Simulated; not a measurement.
# N_C-V_Si (Si site 1) axial (−1) in a 96-atom cell of SiC (P6_3mc)

How does the lattice of SiC (P6_3mc) respond to N_C-V_Si (Si site 1) axial at charge −1, and which states lie at the filling edge? The model is a cell of 96 host atoms with 1 site emptied and 1 N put on a site of the host.

Program: an electronic-structure code. Level of theory: plane-wave PAW DFT, PBE; relaxation and single points of a defect supercell at fixed charge in a uniform background. Results are calculated unless marked as measured.

### Step 1. Set-up

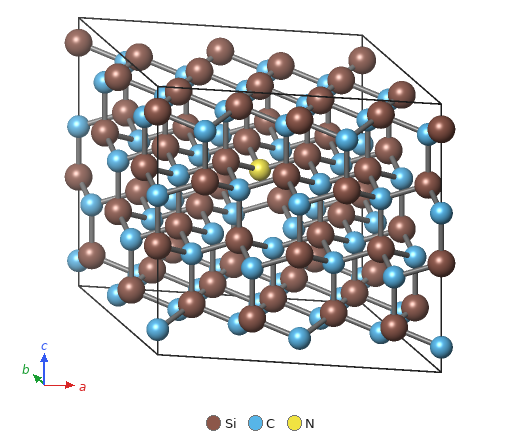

The cell as given, slightly off an axis (silicon brown, carbon blue, nitrogen yellow). Some periodic images of atoms are drawn too.

The cell holds 95 atoms: 47 Si, 47 C and 1 N. Its edges and angles: a = 10.718 Å, b = 10.718 Å, c = 10.129 Å, α = 90.0°, β = 90.0°, γ = 120.0°. It derives from SiC (space group P6_3mc). Nearest the centre at fractional (0.500, 0.500, 0.594): N87 at 0.95 Å, C45 at 2.38 Å, C67 at 2.38 Å, C91 at 2.38 Å, Si79 at 2.39 Å, Si78 at 2.39 Å, Si9 at 2.39 Å, Si50 at 3.24 Å. The cell carries charge −1.

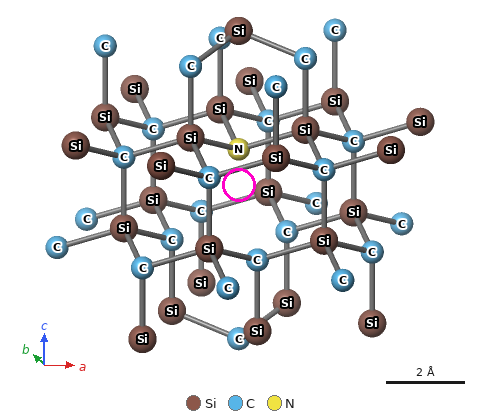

The atoms within 5 Å of the centre. A ring marks the centre wherever it is empty.

Known beforehand: the electronic dielectric constant, (7.02, 7.02, 7.32), and the static one, (10.34, 10.34, 11.03), from a response run on this crystal (DFPT, PBE) at that run's own cell.

The cell's shortest repeat is 10.1 Å.

Spin is on, and the cell's moment is fixed at 2 μB.

### Step 2. Geometry, PBE

Random displacements of about 0.05 Å break the site symmetry at the start, so that the relaxation can reach a distorted minimum if there is one. Forces are taken at the zone centre alone. The cell holds 1 electron more than the neutral one, with a uniform background that keeps it neutral on the whole. The moment is locked at 2 μB to get this spin state; other moments, where tried, are runs of their own.

qm1_M2.relax_smeared/input.yaml

```yaml
crystal:
  lattice:
    - [9.28237719, 5.35918297, 0.0]
    - [-9.28237719, 5.35918297, 0.0]
    - [0.0, 0.0, 10.12929976]
  atoms:
    - { symbol: Si, position: [0.0, 0.0, 0.49984705] }
    - { symbol: Si, position: [0.16666667, 0.33333333, 0.49984705] }
    - { symbol: Si, position: [0.33333333, 0.16666667, 0.49984705] }
    - { symbol: Si, position: [0.0, 0.33333333, 0.24990202] }
    - { symbol: Si, position: [0.16666667, 0.16666667, 0.24990202] }
    - { symbol: Si, position: [0.33333333, 0.0, 0.24990202] }
    - { symbol: Si, position: [0.0, 0.16666667, 0.74990194] }
    - { symbol: Si, position: [0.16666667, 0.0, 0.74990194] }
    - { symbol: Si, position: [0.33333333, 0.33333333, 0.74990194] }
    - { symbol: Si, position: [0.0, 0.0, 0.99984698] }
    - { symbol: Si, position: [0.16666667, 0.33333333, 0.99984698] }
    - { symbol: Si, position: [0.33333333, 0.16666667, 0.99984698] }
    - { symbol: C, position: [0.0, 0.0, 0.18730022] }
    - { symbol: C, position: [0.16666667, 0.33333333, 0.18730022] }
    - { symbol: C, position: [0.33333333, 0.16666667, 0.18730022] }
    - { symbol: C, position: [0.0, 0.0, 0.68730009] }
    - { symbol: C, position: [0.16666667, 0.33333333, 0.68730009] }
    - { symbol: C, position: [0.33333333, 0.16666667, 0.68730009] }
    - { symbol: C, position: [0.0, 0.33333333, 0.43794092] }
    - { symbol: C, position: [0.16666667, 0.16666667, 0.43794092] }
    - { symbol: C, position: [0.33333333, 0.0, 0.43794092] }
    - { symbol: C, position: [0.0, 0.16666667, 0.93794079] }
    - { symbol: C, position: [0.16666667, 0.0, 0.93794079] }
    - { symbol: C, position: [0.33333333, 0.33333333, 0.93794079] }
    - { symbol: Si, position: [0.0, 0.5, 0.49984705] }
    - { symbol: Si, position: [0.16666667, 0.83333333, 0.49984705] }
    - { symbol: Si, position: [0.33333333, 0.66666667, 0.49984705] }
    - { symbol: Si, position: [0.0, 0.83333333, 0.24990202] }
    - { symbol: Si, position: [0.16666667, 0.66666667, 0.24990202] }
    - { symbol: Si, position: [0.33333333, 0.5, 0.24990202] }
    - { symbol: Si, position: [0.0, 0.66666667, 0.74990194] }
    - { symbol: Si, position: [0.16666667, 0.5, 0.74990194] }
    - { symbol: Si, position: [0.33333333, 0.83333333, 0.74990194] }
    - { symbol: Si, position: [0.0, 0.5, 0.99984698] }
    - { symbol: Si, position: [0.16666667, 0.83333333, 0.99984698] }
    - { symbol: Si, position: [0.33333333, 0.66666667, 0.99984698] }
    - { symbol: C, position: [0.0, 0.5, 0.18730022] }
    - { symbol: C, position: [0.16666667, 0.83333333, 0.18730022] }
    - { symbol: C, position: [0.33333333, 0.66666667, 0.18730022] }
    - { symbol: C, position: [0.0, 0.5, 0.68730009] }
    - { symbol: C, position: [0.16666667, 0.83333333, 0.68730009] }
    - { symbol: C, position: [0.33333333, 0.66666667, 0.68730009] }
    - { symbol: C, position: [0.0, 0.83333333, 0.43794092] }
    - { symbol: C, position: [0.16666667, 0.66666667, 0.43794092] }
    - { symbol: C, position: [0.33333333, 0.5, 0.43794092] }
    - { symbol: C, position: [0.0, 0.66666667, 0.93794079] }
    - { symbol: C, position: [0.16666667, 0.5, 0.93794079] }
    - { symbol: C, position: [0.33333333, 0.83333333, 0.93794079] }
    - { symbol: Si, position: [0.5, 0.0, 0.49984705] }
    - { symbol: Si, position: [0.66666667, 0.33333333, 0.49984705] }
    - { symbol: Si, position: [0.83333333, 0.16666667, 0.49984705] }
    - { symbol: Si, position: [0.5, 0.33333333, 0.24990202] }
    - { symbol: Si, position: [0.66666667, 0.16666667, 0.24990202] }
    - { symbol: Si, position: [0.83333333, 0.0, 0.24990202] }
[... 6 lines left out ...]
    - { symbol: C, position: [0.5, 0.0, 0.18730022] }
    - { symbol: C, position: [0.66666667, 0.33333333, 0.18730022] }
    - { symbol: C, position: [0.83333333, 0.16666667, 0.18730022] }
    - { symbol: C, position: [0.5, 0.0, 0.68730009] }
    - { symbol: C, position: [0.66666667, 0.33333333, 0.68730009] }
    - { symbol: C, position: [0.83333333, 0.16666667, 0.68730009] }
[... 11 lines left out ...]
    - { symbol: Si, position: [0.5, 0.66666667, 0.74990194] }
    - { symbol: Si, position: [0.66666667, 0.5, 0.74990194] }
    - { symbol: Si, position: [0.83333333, 0.83333333, 0.74990194] }
    - { symbol: Si, position: [0.5, 0.5, 0.99984698] }
    - { symbol: Si, position: [0.66666667, 0.83333333, 0.99984698] }
    - { symbol: Si, position: [0.83333333, 0.66666667, 0.99984698] }
[... 3 lines left out ...]
    - { symbol: "N", position: [0.5, 0.5, 0.68730009] }
    - { symbol: C, position: [0.66666667, 0.83333333, 0.68730009] }
    - { symbol: C, position: [0.83333333, 0.66666667, 0.68730009] }
    - { symbol: C, position: [0.5, 0.83333333, 0.43794092] }
    - { symbol: C, position: [0.66666667, 0.66666667, 0.43794092] }
    - { symbol: C, position: [0.83333333, 0.5, 0.43794092] }
    - { symbol: C, position: [0.5, 0.66666667, 0.93794079] }
    - { symbol: C, position: [0.66666667, 0.5, 0.93794079] }
    - { symbol: C, position: [0.83333333, 0.83333333, 0.93794079] }
  host:
    repeats: [2, 2, 1]
    atoms:
      - { symbol: Si, position: [0.0, 0.0, 0.49984705] }
      - { symbol: Si, position: [0.33333333, 0.66666667, 0.49984705] }
      # ... 22 more atoms of the perfect host
total_charge: -1
basis:
  ecutwfc: 420
  xc_grid: 2
hamiltonian:
  xc: pbe
kpoints:
  mp_grid: { grid: [1, 1, 1] }
magnetization:
  spin_polarized: true
  initial_magnetization: 2
  spin_locking: { lock_magnetization: hard }
scf:
  occupations: { method: fermi_dirac, width: 0.01 }
  max_iter: 60
output:
  forces: true
  charged_corrections:
    epsilon: [7.02, 7.02, 7.32]
    static_epsilon: [10.34, 10.34, 11.03]
    defect_position: [0.5, 0.5, 0.593574]
relax:
  f_tol: 0.01
  max_steps: 80
  random_displacement: { amplitude: 0.05, seed: 1005 }
checkpoint:
  write: "../qm1_M2.relax_smeared.run"
  compress: false
  write_wavefunctions: true
  write_every: 100000
```

Run with:

```sh
> dft run input.yaml --threads 4 --pin off --max-ram 9420MiB --backend cpu --events-out ev --progress --plain --runs-dir out
```

Numbers of over 12 decimals in the logs are rounded to 6 here.

The program printed:

```text
[... repeated set-up lines and file paths are left out, and long positions are rounded to six places ...]
Engine: dft, aarch64-unknown-linux-gnu
Pseudopotentials: kind: paw
Pseudopotential: Si, paw, valence charge 4, recommended cutoff 420 eV (normal), Si.paw
Pseudopotential: C, paw, valence charge 4, recommended cutoff 420 eV (normal), C.paw
Pseudopotential: N, paw, valence charge 5, recommended cutoff 420 eV (normal), N.paw
Functional definition: PBE
  parameter kappa = 0.804
  parameter beta = 0.066725
  exchange = pbe_x(kappa = kappa, mu = beta*pi^2/3)
  correlation = pbe_c(beta = beta)
Crystal: 95 atoms, lattice volume = 1007.783 Å³
Basis set: ecut = 420 eV, 19671 PW (Γ), exchange–correlation on 144×144×144 points (8 copies of the dense FFT grid, shifted against one another)
Bands: 287, of which v1, the nominal top of the filled ones, is band 191 counted from 1 (190 counted from 0)
Symmetry: 1 space group operations
k-points: 1
Non-local potential: Si, projectors of the file, l = 0: 2, l = 1: 2, l = 2: 2
Non-local potential: C, projectors of the file, l = 0: 2, l = 1: 2, l = 2: 1
Non-local potential: N, projectors of the file, l = 0: 2, l = 1: 2, l = 2: 1
PAW form: soft (Blöchl's): semilocal exchange-correlation on the pseudo side does not see the compensation charge
PAW one-centre angular grid: Si, 110 points (default); XC on 64 Gauss nodes
PAW one-centre angular grid: C, 110 points (default); XC on 64 Gauss nodes
PAW one-centre angular grid: N, 110 points (default); XC on 64 Gauss nodes
Initial density: superposition of atomic densities (chi_scale 0.1, normalization cell, long waves kept (reshape's long-wave potential 0.29 eV rms))
Starting moments: Σ|m| = 2 μB on 95 of 95 sites
Initial wavefunctions: pseudopotential atomic-orbital guess
Functional: x = pbe(κ = 0.804, μ = 0.219515), c = pbe(β = 0.066725)
SCF iter   1: F=—  HF=-42143.705990 eV  |F-HF|=—  |Δ(HF+E_count)|=         —  Δρ=7.54e-2 (↑7.42e-2 ↓7.54e-2)  dr2=2.87e2  dr2_m=6.57e-1  M=2.000 μB ∫|m|=2.026 μB  β_m=0.30  ethr=3.10e-3  ⟨swp⟩=6.0  Hψ=2604  notcnv=0  defer=78
preconditioner: auto → Resta (q_TF=auto, 2.321 Å⁻¹)  ε∞=4.3  [insulator: Δε(μ)=0.287 eV  Ē_g=12.608 eV  σ=0.010 eV  W_gap=1.00  n_scr=210 (ndim 8)  ℏωp=22.9 eV  f_vac=0.000  D(μ)=0.00/eV (n_scr^D=0)  ε∞_Penn≈4.3]
spin=Collinear: Resta preconditioning applied to the charge; magnetization (m = ρ↑ − ρ↓) channel mixes plain (no charge-response kernel on spin).
SCF iter   2: F=—  HF=-42084.446274 eV  |F-HF|=—  |Δ(HF+E_count)|=    5.93e1  Δρ=4.16e-2 (↑4.10e-2 ↓4.16e-2)  dr2=8.15e1  dr2_m=3.39e-1  M=2.000 μB ∫|m|=2.053 μB  β_m=0.46  ethr=3.10e-3  ⟨swp⟩=3.0  Hψ=1062  notcnv=0  defer=178
SCF iter   3: F=—  HF=-42062.891815 eV  |F-HF|=—  |Δ(HF+E_count)|=    2.16e1  Δρ=1.78e-2 (↑1.47e-2 ↓1.78e-2)  dr2=1.12e1  dr2_m=1.26e-1  M=2.000 μB ∫|m|=2.187 μB  β_m=0.44  ethr=3.10e-3  ⟨swp⟩=3.5  Hψ=931  notcnv=0  defer=178
SCF iter   4: F=—  HF=-42061.676314 eV  |F-HF|=—  |Δ(HF+E_count)|=    1.22e0  Δρ=8.29e-3 (↑8.05e-3 ↓8.29e-3)  dr2=1.75e0  dr2_m=1.98e-2  M=2.000 μB ∫|m|=2.125 μB  β_m=0.63  ethr=2.93e-3  ⟨swp⟩=2.5  Hψ=914  notcnv=0  defer=178
SCF iter   5: F=—  HF=-42061.665822 eV  |F-HF|=—  |Δ(HF+E_count)|=   1.05e-2  Δρ=3.47e-3 (↑2.34e-3 ↓3.47e-3)  dr2=5.24e-1  dr2_m=7.63e-3  M=2.000 μB ∫|m|=2.170 μB  β_m=0.54  ethr=4.58e-4  ⟨swp⟩=2.5  Hψ=834  notcnv=0  defer=178
SCF iter   6: F=—  HF=-42061.614647 eV  |F-HF|=—  |Δ(HF+E_count)|=   5.12e-2  Δρ=1.19e-3 (↑7.09e-4 ↓1.19e-3)  dr2=3.60e-2  dr2_m=1.71e-3  M=2.000 μB ∫|m|=2.182 μB  β_m=0.66  ethr=1.37e-4  ⟨swp⟩=2.5  Hψ=702  notcnv=0  defer=178
SCF iter   7: F=—  HF=-42061.622126 eV  |F-HF|=—  |Δ(HF+E_count)|=   7.48e-3  Δρ=4.77e-4 (↑3.12e-4 ↓4.77e-4)  dr2=4.59e-3  dr2_m=4.21e-4  M=2.000 μB ∫|m|=2.186 μB  β_m=0.81  ethr=9.43e-6  ⟨swp⟩=2.5  Hψ=880  notcnv=0  defer=178
SCF iter   8: F=—  HF=-42061.624477 eV  |F-HF|=—  |Δ(HF+E_count)|=   2.35e-3  Δρ=1.90e-4 (↑1.35e-4 ↓1.90e-4)  dr2=1.41e-3  dr2_m=4.82e-5  M=2.000 μB ∫|m|=2.190 μB  β_m=0.75  ethr=1.20e-6  ⟨swp⟩=2.5  Hψ=795  notcnv=0  defer=178
SCF iter   9: F=—  HF=-42061.625387 eV  |F-HF|=—  |Δ(HF+E_count)|=   9.10e-4  Δρ=3.55e-5 (↑3.08e-5 ↓3.55e-5)  dr2=3.81e-5  dr2_m=3.28e-6  M=2.000 μB ∫|m|=2.190 μB  β_m=0.78  ethr=3.69e-7  ⟨swp⟩=2.5  Hψ=866  notcnv=0  defer=178
SCF iter  10: F=—  HF=-42061.625396 eV  |F-HF|=—  |Δ(HF+E_count)|=   9.25e-6  Δρ=1.69e-5 (↑1.38e-5 ↓1.69e-5)  dr2=1.04e-5  dr2_m=7.60e-7  M=2.000 μB ∫|m|=2.191 μB  β_m=0.74  ethr=9.96e-9  ⟨swp⟩=2.5  Hψ=778  notcnv=0  defer=178
SCF iter  11: F=—  HF=-42061.625396 eV  |F-HF|=—  |Δ(HF+E_count)|=   3.03e-7  Δρ=6.51e-6 (↑4.35e-6 ↓6.51e-6)  dr2=9.36e-7  dr2_m=1.54e-7  M=2.000 μB ∫|m|=2.191 μB  β_m=0.80  ethr=6.54e-10  ⟨swp⟩=2.0  Hψ=1695  notcnv=0
SCF iter  12: F=-42061.625396 eV  HF=-42061.625397 eV  |F-HF|=2.01e-8  |Δ(HF+E_count)|=   2.72e-7  Δρ=1.83e-6 (↑1.51e-6 ↓1.83e-6)  dr2=9.04e-8  dr2_m=1.09e-8  M=2.000 μB ∫|m|=2.191 μB  ethr=2.45e-10  ⟨swp⟩=3.5  Hψ=1306  notcnv=0
SCF 1 converged in 12 iterations: F = -42061.625396 eV  dr2 = 9.04e-8
  greatest PAW one-centre occupation: 0.796 electrons in one spin orbital (limit 2), on the N atom at site 86 (counted from 0), in its partial waves of l = 0
relax step   1: F+E_penalty+E_count = -42061.62539648 eV  Δ(F+E_penalty+E_count) = +0.000e0 eV  max|allowed force component| = 2.975e0 eV/Å  Δτ_max = 0.0000 Å  (12 SCF iters, dr2 threshold 2.50e-6 eV, accepted)
[... the SCF cycles and remarks between the steps are left out from here to the last step ...]
relax step   2: F+E_penalty+E_count = -42064.70691922 eV  Δ(F+E_penalty+E_count) = -3.082e0 eV  max|allowed force component| = 1.468e0 eV/Å  Δτ_max = 0.1339 Å  (7 SCF iters, dr2 threshold 1.00e-4 eV, accepted)
relax step   3: F+E_penalty+E_count = -42065.75917419 eV  Δ(F+E_penalty+E_count) = -1.052e0 eV  max|allowed force component| = 1.855e-1 eV/Å  Δτ_max = 0.1143 Å  (6 SCF iters, dr2 threshold 1.00e-4 eV, accepted)
relax step   4: F+E_penalty+E_count = -42065.76807704 eV  Δ(F+E_penalty+E_count) = -8.903e-3 eV  max|allowed force component| = 3.013e-2 eV/Å  Δτ_max = 0.0226 Å  (6 SCF iters, dr2 threshold 2.15e-6 eV, accepted)
SCF iter   1: F=—  HF=-42065.767578 eV  |F-HF|=—  |Δ(HF+E_count)|=         —  Δρ=1.09e-4 (↑9.08e-5 ↓1.09e-4)  dr2=3.93e-4  dr2_m=1.08e-5  M=2.000 μB ∫|m|=2.187 μB  β_m=0.30  ethr=9.25e-7  ⟨swp⟩=4.0  Hψ=1334  notcnv=0  defer=178
SCF iter   2: F=—  HF=-42065.767514 eV  |F-HF|=—  |Δ(HF+E_count)|=   6.49e-5  Δρ=7.04e-5 (↑6.23e-5 ↓7.04e-5)  dr2=1.56e-4  dr2_m=5.01e-6  M=2.000 μB ∫|m|=2.187 μB  β_m=0.55  ethr=1.03e-7  ⟨swp⟩=2.0  Hψ=665  notcnv=0  defer=178
SCF iter   3: F=—  HF=-42065.767465 eV  |F-HF|=—  |Δ(HF+E_count)|=   4.81e-5  Δρ=2.07e-5 (↑1.36e-5 ↓2.07e-5)  dr2=1.29e-5  dr2_m=7.04e-7  M=2.000 μB ∫|m|=2.187 μB  β_m=0.57  ethr=4.09e-8  ⟨swp⟩=2.0  Hψ=688  notcnv=0  defer=178
SCF iter   4: F=—  HF=-42065.768459 eV  |F-HF|=—  |Δ(HF+E_count)|=   9.94e-4  Δρ=6.00e-6 (↑6.00e-6 ↓5.60e-6)  dr2=1.17e-6  dr2_m=5.55e-8  M=2.000 μB ∫|m|=2.187 μB  β_m=0.72  ethr=3.39e-9  ⟨swp⟩=2.0  Hψ=691  notcnv=0  defer=178
SCF iter   5: F=—  HF=-42065.768459 eV  |F-HF|=—  |Δ(HF+E_count)|=   9.81e-8  Δρ=1.96e-6 (↑1.40e-6 ↓1.96e-6)  dr2=1.39e-7  dr2_m=7.49e-9  M=2.000 μB ∫|m|=2.187 μB  β_m=0.76  ethr=3.06e-10  ⟨swp⟩=2.0  Hψ=742  notcnv=0  defer=178
SCF iter   6: F=-42065.768459 eV  HF=-42065.768459 eV  |F-HF|=1.91e-9  |Δ(HF+E_count)|=   1.48e-8  Δρ=4.77e-7 (↑4.46e-7 ↓4.77e-7)  dr2=8.47e-9  dr2_m=3.93e-10  M=2.000 μB ∫|m|=2.187 μB  ethr=2.62e-11  ⟨swp⟩=4.0  Hψ=1353  notcnv=0
SCF 5 converged in 6 iterations: F = -42065.768459 eV  dr2 = 8.47e-9
relax step   5: F+E_penalty+E_count = -42065.76845918 eV  Δ(F+E_penalty+E_count) = -3.821e-4 eV  max|allowed force component| = 5.250e-3 eV/Å  Δτ_max = 0.0025 Å  (6 SCF iters, accepted)
NSCF: frozen V_eff on 1 k-points
the band table was solved once a step of the walk had ended and its energy, with any forces and stress, was formed, with the checks that follow a solve (2845 applications of the Hamiltonian). They found nothing against the state; [...]
SCF converged after 6 iterations
Stability checked in part: among states of this total moment the steps that led to this state did not find it unstable. No probe was made; neither looks for a lower state of another moment (fixed_total_moment; see scf.lower_state_search)
Magnetization: 2.0000 μB (192.0000 up, 190.0000 down)
Absolute magnetization: 2.1904 μB (∫|ρ↑−ρ↓|, with the PAW one-centre terms)
Spin contamination: 0.0136 ħ² per cell (⟨S²⟩ above its minimum at these occupations)
Per-site moments (μB) at R_I (Å): [(0.00114206, 0.779825), (0.000522636, 0.755051), (0.000527858, 0.754990), [... 92 left out ...]
Free energy (F): -42065.768459 eV
Harris-Foulkes:  -42065.768459 eV  (|F-HF|=1.91e-9)
Internal energy: -42065.768459 eV  (E = F + TS)
E sigma→0 (E₀):  -42065.768459 eV
Fermi energy:    10.028663 (↑ 10.493152, ↓ 9.969328) eV
--- Per-component energies (eV) ---
  E_band       = 1231.477923
  E_kinetic    = 6488.234057
  E_local      = -5416.306332  (includes V_loc(G=0)·N_el)
  E_nonlocal   = 2476.742354
  E_hartree    = 1671.427066
  E_xc         = -5013.794903
  E_vxc        = -5210.047122  (∫ρ·V_xc dr)
  E_paw        = -28893.487463  (= ΣΔE_a)
  E_vpaw       = -449.999829  (= ΣTr[D̂ρ^β])
  E_aug_tail   = 0.000675  (compensation charges beyond the density's cutoff)
  E_ewald      = -13378.583913
  E_smearing   = -0.000000  (= −TS)
  E_closure    = 0.000000  (closes the sum)
  E_deformation_potential = -17.549077  (in the stress; not in F)
  Σ components = -42065.768459   (vs F -42065.768459, Δ=0.00e0)
--- Forces (eV/Å), atoms counted from 1 ---
  atom   1  Si    -0.00023029    -0.00489933    -0.00173782
  atom   2  Si    -0.00174827     0.00277375    -0.00022965
  [... 6 atoms left out ...]
  atom   9  Si    -0.00186018     0.00007569     0.00047233
  [... 17 atoms left out ...]
  atom  27  Si     0.00213957    -0.00047763    -0.00204879
  [... 14 atoms left out ...]
  atom  42  C     -0.00055996    -0.00233938     0.00433222
  [... 2 atoms left out ...]
  atom  45  C     -0.00029758     0.00113726    -0.00061948
  [... 4 atoms left out ...]
  atom  50  Si    -0.00030070     0.00272757     0.00069141
  [... 16 atoms left out ...]
  atom  67  C      0.00126281    -0.00041398    -0.00043097
  [... 10 atoms left out ...]
  atom  78  Si    -0.00414069     0.00307082    -0.00244736
  atom  79  Si    -0.00073197     0.00235171    -0.00120057
  [... 7 atoms left out ...]
  atom  87  N      0.00396406    -0.00264078     0.00030205
  [... 3 atoms left out ...]
  atom  91  C      0.00053798    -0.00259276     0.00057593
  [... 4 atoms left out ...]
  max |Σ_I F_I| component: 3.18e-5 eV/Å
--- Charged-cell corrections in eV (Makov–Payne, q = -1.000 e, ε = [10.340, 10.340, 11.030]) ---
  F (periodic)     = -42065.768459  (uncorrected; the corrections below are reported, never added to it)
  E_corr1          = +0.194433  (monopole, q²α_M/2ε̄L, of the cell on which ε is isotropic)
  F Makov-Payne    = -42065.574026  (F + E_corr1; no measured alignment; for a localised charge, not one spread in a band: unchecked)
  no potential alignment in this run, which stands beside a crystal: run the host's input off dft write-host-input, and read the two finished runs by dft place-levels (neither reads a slab, a wire or a sheet, whose cell leaves a vacuum)
--- Band table (eV) ---
  k-point 0 ↑: bands = ["-6.7270", "-6.0401", "-5.0337", "-4.9581", [... 279 left out ...] "17.1404", "17.1405", "17.1999", "17.2466"]
  k-point 0 ↓: bands = ["-6.7240", "-6.0273", "-5.0248", "-4.9307", [... 279 left out ...] "17.1445", "17.1447", "17.2044", "17.2543"]
--- Relaxed structure (5 steps of the walk, 5 accepted, 0 SCFs on fresh bases) ---
  F+E_penalty+E_count = -42065.76845918 eV   max|allowed force component| = 5.250e-3 eV/Å
  atoms:
    - { symbol: Si, position: [-0.001404, -0.001226, 0.498832] }
    - { symbol: Si, position: [0.168628, 0.333766, 0.498870] }
    [... 6 atoms left out ...]
    - { symbol: Si, position: [0.337211, 0.337392, 0.750296] }
    [... 17 atoms left out ...]
    - { symbol: Si, position: [0.334512, 0.665523, 0.498876] }
    [... 14 atoms left out ...]
    - { symbol: C, position: [0.334666, 0.664778, 0.686599] }
    [... 2 atoms left out ...]
    - { symbol: C, position: [0.317422, 0.499639, 0.430364] }
    [... 4 atoms left out ...]
    - { symbol: Si, position: [0.665319, 0.334681, 0.498861] }
    [... 16 atoms left out ...]
    - { symbol: C, position: [0.499472, 0.317669, 0.430381] }
    [... 10 atoms left out ...]
    - { symbol: Si, position: [0.499472, 0.661906, 0.750312] }
    - { symbol: Si, position: [0.661728, 0.499644, 0.750302] }
    [... 7 atoms left out ...]
    - { symbol: N, position: [0.499473, 0.499669, 0.711007] }
    [... 3 atoms left out ...]
    - { symbol: C, position: [0.681564, 0.681749, 0.430347] }
    [... 4 atoms left out ...]
```

Wall time 79 s (4 threads of Arm Neoverse V1, shared host); peak memory 1.9 GiB; 5.1 min of CPU time.

(Part 1 of 2 ends here.)

[Logs are printed without paths, hosts, clocks, repeated set-up lines and the standing remarks that a program may print on its own settings, such as how far it seeks lower states.]

[Hosts, paths, dates, database ids (printed as entryN), source tags and the programs' standing remarks are cut or masked in the printed files.]

[A defect's name tells the site on which it was built; relaxed atoms can leave that site.]

[For some hosts the program warned that the k-mesh of the response run may be too coarse for force constants and the static dielectric constant; such warnings are not shown here.]
